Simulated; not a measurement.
# Electron bands of WS₂

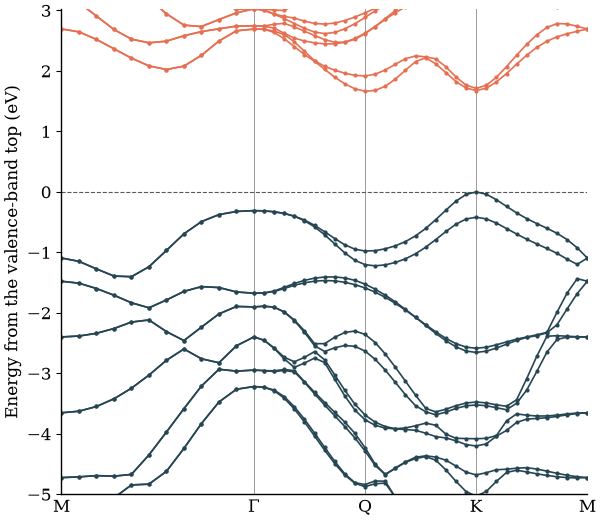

A single layer of WS₂ with a hexagonal cell, 3.1 Å from its lowest to its highest nuclei; a = 3.146 Å in the plane. The plot shows bands computed with PBEsol and spin–orbit coupling (a plane-wave cutoff of 420 eV and 12 × 12 × 1 k-points). Dots are the computed points. Zero is the top of the valence band.

Along this path the valence-band top lies at K and the conduction-band bottom at Q. That makes an indirect gap of 1.67 eV. Vertical transitions start at 1.68 eV, at K. Another minimum, at K, lies only 12 meV higher. PBEsol as a rule gives too small a gap, so the measured one is probably larger.

| point | highest filled (eV) | lowest empty (eV) | difference (eV) |
| --- | --- | --- | --- |
| M | −1.09 | 2.69 | 3.79 |
| Γ | −0.31 | 2.69 | 3.00 |
| Q | −0.98 | 1.67 | 2.64 |
| K | 0.00 | 1.68 | 1.68 |

Cost of the run (SCF, fields at the nuclei and bands, PBEsol, spin-orbit, WS2, 3 atoms, k-mesh 12×12×1, cutoff 420 eV): 49 s of wall time on 4 threads of Arm Neoverse N1, shared host.
